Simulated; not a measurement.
# CHB+ (doublet): correlated methods under varied settings

Aim: run CHB+ (doublet) at one geometry under a spread of methods and options, and see what each costs and gives.

The runs use an electronic-structure code, Gaussian basis; the settings change from run to run.

21 further runs of the same task are left out: 7 that didn't finish, 14 set aside as unsound or not needed. Runs told in other sessions of the task aren't counted.

## Step 1: The geometry

The geometry is a PBE0/def2-TZVP stationary point (not a proven minimum) of the parent state, kept for this charge and spin.

3 atoms, charge 1, spin multiplicity 2.

Atoms are counted from 1 here; the program's logs count them from 0.

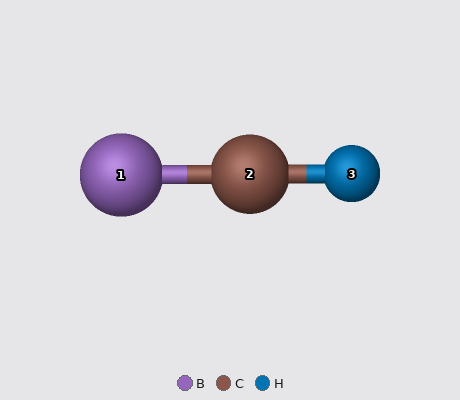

The structure; boron purple, carbon brown, hydrogen blue; atoms are numbered from 1 in the order of the file.

## Step 2: CCSDT(Q)/B/STO-3G

File in.yaml:

```yaml
crystal:
  periodic: [false, false, false]
  atoms:
    - {symbol: B, position_ang: [0.000000, 0.000000, 1.259200]}
    - {symbol: C, position_ang: [0.000000, 0.000000, -0.094199]}
    - {symbol: H, position_ang: [0.000000, 0.000000, -1.165001]}
basis:
  gaussian: {orbitals: STO-3G}
total_charge: 1
magnetization: {spin_polarized: true, initial_magnetization: 1}
hamiltonian: {xc: {name: PBE0}}
correlation: {method: ccsdt_q_b, electrons: outside_noble_gas}
scf: {lower_state_search: light}
```

Launch:

```console
> dft run in.yaml --threads 1 --pin off --events-out ev --progress --plain --max-ram 2393MiB
```

The program printed (excerpt; [...] marks lines left out):

```text
Functional definition: PBE0
  name "PBE0"
  cite "Adamo & Barone, J. Chem. Phys. 110, 6158 (1999) doi:10.1063/1.478522"
  cite "Perdew, Burke & Ernzerhof, Phys. Rev. Lett. 77, 3865 (1996) doi:10.1103/PhysRevLett.77.3865"
  parent pbe
[...]
167 factors; integrals over basis functions are off by at most 3.3e-8 eV
[...]
mean field -1690.21680513 eV, -62.1143219184 hartree, gradient 3.1e-7 eV, S^2 1.755512; 8 other end points of the search recorded, 0 dependent functions left out
2 core orbitals not correlated: weight in the atoms' cores, before any rotation towards them, 1.000 or more for the frozen orbitals, at most 0.000 for the correlated occupied ones
reference -1683.62525378 eV, -61.8720868744 hartree; 4, 3 occupied and 5, 6 virtual orbitals, 167 factors
second order -1.21451959 eV of doubles, -0.07154208 eV of singles
cycle   1  -1.57199695 eV  change   -2.9e-1 eV  update   5.4e-2
[...]
cycle  24  -1.34972530 eV  change   -1.6e-7 eV  update   2.2e-7
perturbative correction -0.02671600 eV, -0.0009817947 hartree
Total energy: -1685.00169508 eV, -61.9226701590 hartree
```

It took 4.2 s on 1 thread of Arm Neoverse V1, shared host.

From the report: ⟨S²⟩ of the determinant 1.756 (pure doublet: 0.75); correlation -1.3764 eV; T1 0.023; largest double amplitude 0.45. The determinant of CCSDT(Q)/B (⟨S²⟩ 1.76) is far from a pure spin state, so its energy mixes those of several spin states; high orders of coupled cluster remove much of that, low ones don't. The orbitals are Kohn-Sham ones, so correlation energy and T1 don't compare with those on Hartree-Fock orbitals.

## Step 3: MP2 on UHF/def2-SVPD

File in.yaml:

```yaml
crystal:
  periodic: [false, false, false]
  atoms:
    - {symbol: B, position_ang: [0.000000, 0.000000, 1.259200]}
    - {symbol: C, position_ang: [0.000000, 0.000000, -0.094199]}
    - {symbol: H, position_ang: [0.000000, 0.000000, -1.165001]}
basis:
  gaussian: {orbitals: def2-SVPD}
total_charge: 1
magnetization: {spin_polarized: true, initial_magnetization: 1}
correlation: {method: mp2, electrons: valence}
output: {forces: true}
```

The command is unchanged.

The program printed (excerpt; [...] marks lines left out):

```text
Functional definition: HF
  name "HF"
  cite "Fock, Z. Phys. 61, 126 (1930) doi:10.1007/BF01340294"
  parent pbe
[...]
482 factors; integrals over basis functions are off by at most 1.1e-3 eV
[...]
mean field -1703.18991482 eV, -62.5910749061 hartree, gradient 2.6e-6 eV, S^2 1.764008; 11 other end points of the search recorded, 0 dependent functions left out
2 core orbitals not correlated: weight in the atoms' cores, before any rotation towards them, 1.000 or more for the frozen orbitals, at most 0.000 for the correlated occupied ones
reference -1703.18991482 eV, -62.5910749061 hartree; 4, 3 occupied and 42, 43 virtual orbitals, 482 factors
second order -3.00468093 eV of doubles, -0.00000000 eV of singles
[...]
Total energy: -1706.19459575 eV, -62.7014948936 hartree
Atom 0 at     0.000000     0.000000     1.259200 Å, force     0.000000     0.000000     4.809476 eV/Å
Atom 1 at     0.000000     0.000000    -0.094199 Å, force    -0.000000    -0.000000    -4.140650 eV/Å
Atom 2 at     0.000000     0.000000    -1.165001 Å, force    -0.000000     0.000000    -0.668826 eV/Å
Dipole moment:     0.000000     0.000000     0.095674 e Å
```

It took 1.3 s on 1 thread of Arm Neoverse V1, shared host.

From the report: ⟨S²⟩ of the determinant 1.764 (pure doublet: 0.75). The determinant of MP2 (⟨S²⟩ 1.76) is far from a pure spin state, so its energy mixes those of several spin states; that is harmless only where they are near-degenerate.

## Step 4: CCSDT/6-31G

Changes to in.yaml since step 3:

```diff
@@ -7,6 +7,7 @@
 basis:
-  gaussian: {orbitals: def2-SVPD}
+  gaussian: {orbitals: 6-31G}
 total_charge: 1
 magnetization: {spin_polarized: true, initial_magnetization: 1}
-correlation: {method: mp2, electrons: valence}
+hamiltonian: {xc: {name: PBE}}
+correlation: {method: ccsdt, electrons: valence}
 output: {forces: true}
```

Launched as before.

The program printed (excerpt; [...] marks lines left out):

```text
Functional definition: PBE
  name "PBE"
  cite "Perdew, Burke & Ernzerhof, Phys. Rev. Lett. 77, 3865 (1996) doi:10.1103/PhysRevLett.77.3865"
  parent pbe
[...]
439 factors; integrals over basis functions are off by at most 9.4e-8 eV
[...]
mean field -1710.26903352 eV, -62.8512277200 hartree, gradient 2.4e-6 eV, S^2 1.754227; 8 other end points of the search recorded, 0 dependent functions left out
2 core orbitals not correlated: weight in the atoms' cores, before any rotation towards them, 1.000 or more for the frozen orbitals, at most 0.000 for the correlated occupied ones
reference -1703.58802220 eV, -62.6057050824 hartree; 4, 3 occupied and 14, 15 virtual orbitals, 439 factors
second order -1.90017516 eV of doubles, -0.16853094 eV of singles
cycle   1  -2.37488550 eV  change   -3.1e-1 eV  update   5.2e-2
[...]
cycle   4  -2.21659023 eV  change   -2.7e-7 eV  update   2.2e-7
[...]
Total energy: -1705.80461243 eV, -62.6871632711 hartree
Atom 0 at     0.000000     0.000000     1.259200 Å, force    -0.000000     0.000000     6.048239 eV/Å
Atom 1 at     0.000000     0.000000    -0.094199 Å, force     0.000000     0.000000    -5.336508 eV/Å
Atom 2 at     0.000000     0.000000    -1.165001 Å, force     0.000000    -0.000000    -0.711731 eV/Å
Dipole moment:     0.000000     0.000000     0.156039 e Å
```

Wall time 8 s (1 thread of Arm Neoverse V1, shared host).

From the report: ⟨S²⟩ of the determinant 1.754 (pure doublet: 0.75); correlation -2.2166 eV; T1 0.032; largest double amplitude 0.45. The determinant of CCSDT (⟨S²⟩ 1.75) is far from a pure spin state, so its energy mixes those of several spin states; high orders of coupled cluster remove much of that, low ones don't. The orbitals are Kohn-Sham ones, so correlation energy and T1 don't compare with those on Hartree-Fock orbitals.

## Step 5: MRCISD+Q(relaxed)(5,7)/6-31G

File in.yaml:

```yaml
crystal:
  periodic: [false, false, false]
  atoms:
    - {symbol: B, position_ang: [0.000000, 0.000000, 1.259200]}
    - {symbol: C, position_ang: [0.000000, 0.000000, -0.094199]}
    - {symbol: H, position_ang: [0.000000, 0.000000, -1.165001]}
basis:
  gaussian: {orbitals: 6-31G}
total_charge: 1
magnetization: {spin_polarized: false, initial_magnetization: 1}
correlation: {method: fic_mrcisd_q_relaxed, electrons: valence, active_space: {window: {electrons: 5, orbitals: 7}}}
accuracy: high
```

Launched as before.

The program printed (excerpt; [...] marks lines left out):

```text
Functional definition: HF
  name "HF"
  cite "Fock, Z. Phys. 61, 126 (1930) doi:10.1007/BF01340294"
  parent pbe
[...]
463 factors; integrals over basis functions are off by at most 2.6e-9 eV
[...]
mean field -1702.33563709 eV, -62.5596807784 hartree, gradient 1.2e-8 eV, S^2 0.750000; 5 other end points of the search recorded, 0 dependent functions left out
reference -1702.33563709 eV, -62.5596807784 hartree; 6, 5 occupied and 14, 15 virtual orbitals, 463 factors
state -1704.38305539 eV, -62.6349220133 hartree
contracted CI cycle   1: correlation -0.00000000 eV, -0.0000000000 hartree, residual 9.07e0 eV
contracted CI cycle   2: correlation -1.35872252 eV, -0.0499321315 hartree, residual 1.96e0 eV
contracted CI cycle   3: correlation -1.43192469 eV, -0.0526222618 hartree, residual 7.68e-1 eV
contracted CI cycle   4: correlation -1.44494332 eV, -0.0531006875 hartree, residual 3.29e-1 eV
[...]
contracted CI cycle   6: correlation -1.44781821 eV, -0.0532063378 hartree, residual 5.51e-2 eV
contracted CI cycle   7: correlation -1.44787421 eV, -0.0532083959 hartree, residual 1.93e-2 eV
contracted CI cycle   8: correlation -1.44788146 eV, -0.0532086621 hartree, residual 7.72e-3 eV
contracted CI cycle   9: correlation -1.44788263 eV, -0.0532087053 hartree, residual 3.18e-3 eV
contracted CI cycle  10: correlation -1.44788284 eV, -0.0532087129 hartree, residual 1.35e-3 eV
contracted CI cycle  11: correlation -1.44788288 eV, -0.0532087144 hartree, residual 6.05e-4 eV
contracted CI cycle  12: correlation -1.44788289 eV, -0.0532087146 hartree, residual 2.37e-4 eV
contracted CI cycle  13: correlation -1.44788289 eV, -0.0532087147 hartree, residual 8.86e-5 eV
contracted CI cycle  14: correlation -1.44788289 eV, -0.0532087147 hartree, residual 2.91e-5 eV
state -1704.38305539 eV, -62.6349220133 hartree; corrected -1705.87620269 eV, -62.6897941643 hartree
Total energy: -1705.87620269 eV, -62.6897941643 hartree
```

It took 1.9 s on 1 thread of Arm Neoverse V1, shared host.

From the report: 184 determinants; active occupations 1.97, 1.00, 0.99, 0.99, 0.02, 0.01, 0.01.

## Step 6: HF (ROHF)/cc-pVDZ

File in.yaml:

```yaml
crystal:
  periodic: [false, false, false]
  atoms:
    - {symbol: B, position_ang: [0.000000, 0.000000, 1.259200]}
    - {symbol: C, position_ang: [0.000000, 0.000000, -0.094199]}
    - {symbol: H, position_ang: [0.000000, 0.000000, -1.165001]}
basis:
  gaussian: {orbitals: cc-pVDZ}
total_charge: 1
magnetization: {spin_polarized: false, initial_magnetization: 1}
hamiltonian: {xc: hf}
output: {orbitals: {seedname: orbitals}}
```

The command is unchanged.

The program printed:

```text
Functional definition: HF
  name "HF"
  cite "Fock, Z. Phys. 61, 126 (1930) doi:10.1007/BF01340294"
  parent pbe
  exchange = exact_x
  correlation = 0
312 factors; integrals over basis functions are off by at most 4.8e-4 eV
mean field evaluation 1: about -1696.9417 eV, gradient 3.5e1 eV
mean field evaluation 2: about -1696.9440 eV, gradient 3.5e1 eV
mean field evaluation 4: about -1702.3961 eV, gradient 1.1e1 eV
mean field evaluation 8: about -1703.0178 eV, gradient 2.1e-1 eV
mean field evaluation 16: about -1701.2251 eV, gradient 8.4e0 eV
mean field evaluation 32: about -1700.1438 eV, gradient 3.2e0 eV
mean field -1703.01813952 eV, -62.5847622803 hartree, gradient 9.4e-6 eV, S^2 0.750000; 1 other end points of the search recorded, 0 dependent functions left out
reference -1703.01813952 eV, -62.5847622803 hartree; 6, 5 occupied and 27, 28 virtual orbitals, 312 factors
Total energy: -1703.01813952 eV, -62.5847622803 hartree
```

Wall time 0.18 s (1 thread of Arm Neoverse V1, shared host).

## Step 7: CCSD(T) on ROHF/6-31G

Changes to in.yaml since step 6:

```diff
@@ -7,6 +7,5 @@
 basis:
-  gaussian: {orbitals: cc-pVDZ}
+  gaussian: {orbitals: 6-31G}
 total_charge: 1
 magnetization: {spin_polarized: false, initial_magnetization: 1}
-hamiltonian: {xc: hf}
-output: {orbitals: {seedname: orbitals}}
+correlation: {method: ccsd_t, electrons: all}
```

Launched as before.

The program printed (excerpt; [...] marks lines left out):

```text
Functional definition: HF
  name "HF"
  cite "Fock, Z. Phys. 61, 126 (1930) doi:10.1007/BF01340294"
  parent pbe
[...]
285 factors; integrals over basis functions are off by at most 2.3e-4 eV
[...]
mean field -1702.33563393 eV, -62.5596806625 hartree, gradient 2.7e-6 eV, S^2 0.750000; 7 other end points of the search recorded, 0 dependent functions left out
[...]
determinant -1702.33563393 eV, -62.5596806625 hartree, with singles and doubles -1705.25863848 eV, -62.6670990984 hartree
determinant -1701.12811295 eV, -62.5153050849 hartree, with singles and doubles -1704.90525698 eV, -62.6541125676 hartree
determinant -1699.45804880 eV, -62.4539313592 hartree, with singles and doubles -1702.86140551 eV, -62.5790024117 hartree
determinant -1702.33563393 eV, -62.5596806625 hartree, with singles and doubles -1705.27878202 eV, -62.6678393599 hartree
determinant -1701.12811295 eV, -62.5153050849 hartree, with singles and doubles -1704.90549118 eV, -62.6541211746 hartree
unrestricted determinant -1703.89135097 eV, -62.6168522090 hartree, S^2 1.7650
reference -1702.33563393 eV, -62.5596806625 hartree; 6, 5 occupied and 14, 15 virtual orbitals, 285 factors
second order -2.22071063 eV of doubles, -0.01942263 eV of singles
cycle   1  -2.94314776 eV  change    3.3e-7 eV  update   2.9e-6
perturbative correction -0.10236891 eV, -0.0037619882 hartree
WARN: in the space of 8 natural orbitals, full CI finds another state of this spin 0.136 eV below this run's state, or below the method's energy where it doesn't find this run's state
Total energy: -1705.38115061 eV, -62.6716013361 hartree
```

Run time: 1.3 s. Hardware: 1 thread of Arm Neoverse V1, shared host.

From the report: correlation -3.0455 eV; T1 0.023; largest double amplitude 0.21. The report marks this result as in doubt.

## Step 8: MRCISD+Q(relaxed)(1,3)/6-31G

Changes to in.yaml since step 7:

```diff
@@ -10,2 +10,2 @@
 magnetization: {spin_polarized: false, initial_magnetization: 1}
-correlation: {method: ccsd_t, electrons: all}
+correlation: {method: fic_mrcisd_q_relaxed, electrons: valence, active_space: {window: {electrons: 1, orbitals: 3}}}
```

Launched as before.

The program printed (excerpt; [...] marks lines left out):

```text
Functional definition: HF
  name "HF"
  cite "Fock, Z. Phys. 61, 126 (1930) doi:10.1007/BF01340294"
  parent pbe
[...]
285 factors; integrals over basis functions are off by at most 2.3e-4 eV
[...]
mean field -1702.33563393 eV, -62.5596806625 hartree, gradient 2.7e-6 eV, S^2 0.750000; 5 other end points of the search recorded, 0 dependent functions left out
reference -1702.33563393 eV, -62.5596806625 hartree; 6, 5 occupied and 14, 15 virtual orbitals, 285 factors
state -1702.33563393 eV, -62.5596806625 hartree
contracted CI cycle   1: correlation 0.00000000 eV, 0.0000000000 hartree, residual 1.21e1 eV
contracted CI cycle   2: correlation -2.55326814 eV, -0.0938308737 hartree, residual 2.24e0 eV
contracted CI cycle   3: correlation -2.71312346 eV, -0.0997054483 hartree, residual 8.17e-1 eV
contracted CI cycle   4: correlation -2.73117161 eV, -0.1003687053 hartree, residual 3.24e-1 eV
[...]
contracted CI cycle   4: correlation -3.50443720 eV, -0.1287856916 hartree, residual 4.90e-1 eV
contracted CI cycle   5: correlation -3.51135923 eV, -0.1290400716 hartree, residual 2.23e-1 eV
contracted CI cycle   6: correlation -3.51312979 eV, -0.1291051384 hartree, residual 1.08e-1 eV
contracted CI cycle   7: correlation -3.51367310 eV, -0.1291251049 hartree, residual 6.26e-2 eV
contracted CI cycle   8: correlation -3.51379797 eV, -0.1291296938 hartree, residual 2.77e-2 eV
contracted CI cycle   9: correlation -3.51381731 eV, -0.1291304046 hartree, residual 9.90e-3 eV
contracted CI cycle  10: correlation -3.51381990 eV, -0.1291304997 hartree, residual 3.51e-3 eV
contracted CI cycle  11: correlation -3.51382024 eV, -0.1291305121 hartree, residual 1.21e-3 eV
state -1701.12811295 eV, -62.5153050849 hartree; corrected -1704.98375540 eV, -62.6569973315 hartree
state -1702.33563393 eV, -62.5596806625 hartree; corrected -1705.32956968 eV, -62.6697057718 hartree
WARN: 2 active orbitals are nearly empty or full. The corrections depend on them more than the energy does, and are more stable in an active space without them
Total energy: -1705.32956968 eV, -62.6697057718 hartree
```

It took 0.72 s on 1 thread of Arm Neoverse V1, shared host.

From the report: 1 determinant; active occupations 1.00, 0.00, 0.00. The report marks this result as in doubt.

## Step 9: CCSDT/6-31G*

File in.yaml:

```yaml
crystal:
  periodic: [false, false, false]
  atoms:
    - {symbol: B, position_ang: [0.000000, 0.000000, 1.259200]}
    - {symbol: C, position_ang: [0.000000, 0.000000, -0.094199]}
    - {symbol: H, position_ang: [0.000000, 0.000000, -1.165001]}
basis:
  gaussian: {orbitals: "6-31G*"}
total_charge: 1
magnetization: {spin_polarized: true, initial_magnetization: 1}
hamiltonian: {xc: {name: PBE0}}
correlation: {method: ccsdt, electrons: outside_noble_gas}
accuracy: high
```

Same command.

The program printed (excerpt; [...] marks lines left out):

```text
Functional definition: PBE0
  name "PBE0"
  cite "Adamo & Barone, J. Chem. Phys. 110, 6158 (1999) doi:10.1063/1.478522"
  cite "Perdew, Burke & Ernzerhof, Phys. Rev. Lett. 77, 3865 (1996) doi:10.1103/PhysRevLett.77.3865"
  parent pbe
[...]
608 factors; integrals over basis functions are off by at most 3.2e-9 eV
[...]
mean field -1711.12327267 eV, -62.8826204295 hartree, gradient 4.7e-8 eV, S^2 1.755834; 7 other end points of the search recorded, 0 dependent functions left out
2 core orbitals not correlated: weight in the atoms' cores, before any rotation towards them, 1.000 or more for the frozen orbitals, at most 0.000 for the correlated occupied ones
reference -1704.37036653 eV, -62.6344557063 hartree; 4, 3 occupied and 26, 27 virtual orbitals, 608 factors
second order -3.03652692 eV of doubles, -0.11041973 eV of singles
cycle   1  -3.52839826 eV  change   -3.8e-1 eV  update   5.0e-2
[...]
cycle  34  -3.46484964 eV  change  -4.9e-10 eV  update  5.1e-10
Total energy: -1707.83521617 eV, -62.7617865821 hartree
```

Run time: 11 s. Hardware: 1 thread of Arm Neoverse V1, shared host.

From the report: ⟨S²⟩ of the determinant 1.756 (pure doublet: 0.75); correlation -3.4648 eV; T1 0.020; largest double amplitude 0.47. The determinant of CCSDT (⟨S²⟩ 1.76) is far from a pure spin state, so its energy mixes those of several spin states; high orders of coupled cluster remove much of that, low ones don't. The orbitals are Kohn-Sham ones, so correlation energy and T1 don't compare with those on Hartree-Fock orbitals.

## Step 10: NEVPT4(SD)(1,9)/6-31G

File in.yaml:

```yaml
crystal:
  periodic: [false, false, false]
  atoms:
    - {symbol: B, position_ang: [0.000000, 0.000000, 1.259200]}
    - {symbol: C, position_ang: [0.000000, 0.000000, -0.094199]}
    - {symbol: H, position_ang: [0.000000, 0.000000, -1.165001]}
basis:
  gaussian: {orbitals: 6-31G, point_charges: [{charge: -0.50, position_ang: [4.480, -0.761, 0.852]}]}
total_charge: 1
magnetization: {spin_polarized: false, initial_magnetization: 1}
correlation: {method: fic_nevpt4_sd, electrons: valence, active_space: {window: {electrons: 1, orbitals: 9}, states: [{multiplicity: 2, weights: [1, 1, 1]}], root: 1}}
accuracy: high
```

Launched as before.

The program printed (excerpt; [...] marks lines left out):

```text
Functional definition: HF
  name "HF"
  cite "Fock, Z. Phys. 61, 126 (1930) doi:10.1007/BF01340294"
  parent pbe
[...]
463 factors; integrals over basis functions are off by at most 2.6e-9 eV
[...]
mean field -1703.93434724 eV, -62.6184322927 hartree, gradient 6.9e-8 eV, S^2 0.750000; 10 other end points of the search recorded, 0 dependent functions left out
reference -1703.93434724 eV, -62.6184322927 hartree; 6, 5 occupied and 14, 15 virtual orbitals, 463 factors
state -1703.66284108 eV, -62.6084546256 hartree
state -1702.39073866 eV, -62.5617057237 hartree
state -1696.64414737 eV, -62.3505223893 hartree
state -1703.66284108 eV, -62.6084546256 hartree; corrected -1706.65664219 eV, -62.7184747869 hartree
state -1702.39073866 eV, -62.5617057237 hartree; corrected -1706.14020304 eV, -62.6994959985 hartree
state -1696.64414737 eV, -62.3505223893 hartree; corrected -1699.69306612 eV, -62.4625680867 hartree
WARN: 6 active orbitals are nearly empty or full. The corrections depend on them more than the energy does, and are more stable in an active space without them
Total energy: -1706.14020304 eV, -62.6994959985 hartree
```

It took 3.1 s on 1 thread of Arm Neoverse V1, shared host; peak memory 0.4 GiB.

From the report: 9 determinants; active occupations (of the averaged states) 0.33, 0.33, 0.33, 0.00, 0.00, 0.00, 0.00, 0.00, 0.00. The report marks this result as in doubt.

## Step 11: The runs in one table

Where basis and cores are those of an earlier FCI/6-31G run (-1705.8762 eV), and the records show the same count of frozen orbitals and kind of state, the miss against it is given; a blank cell means that this couldn't be shown. † marks a result that the program doubts.

| level | correlated | functions | energy (eV) | from FCI (meV) | time |
| --- | --- | --- | --- | --- | --- |
| CCSDT(Q)/B/STO-3G (on PBE0 orbitals) | outside noble gas | 11 | -1685.0017 |  | 4.2 s |
| MP2 on UHF/def2-SVPD | valence | 48 | -1706.1946 |  | 1.3 s |
| CCSDT/6-31G (on PBE orbitals) | valence | 20 | -1705.8046 | 71.6 | 8 s |
| MRCISD+Q(relaxed)(5,7)/6-31G | valence | 20 | -1705.8762 |  | 1.9 s |
| HF (ROHF)/cc-pVDZ |  | 33 | -1703.0181 |  | 0.18 s |
| CCSD(T) on ROHF/6-31G † | all | 20 | -1705.3812 |  | 1.3 s |
| MRCISD+Q(relaxed)(1,3)/6-31G † | valence | 20 | -1705.3296 |  | 0.72 s |
| CCSDT/6-31G* (on PBE0 orbitals) | outside noble gas | 32 | -1707.8352 |  | 11 s |
| NEVPT4(SD)(1,9)/6-31G (excited root 1 of an average, beside a point charge) † | valence | 20 | -1706.1402 |  | 3.1 s |

## Step 12: What came out

```
quantity                                  value
    runs                                      9
quickest              HF (ROHF)/cc-pVDZ, 0.18 s
 slowest  CCSDT/6-31G* (on PBE0 orbitals), 11 s
```

Total energies in different bases, with other cores or another treatment of relativity can't be set against each other. CCSDT/6-31G* (on PBE0 orbitals) took 58 times as long as HF (ROHF)/cc-pVDZ; the jobs differ in more than the method. Cores frozen from Kohn-Sham orbitals shift the total energy.
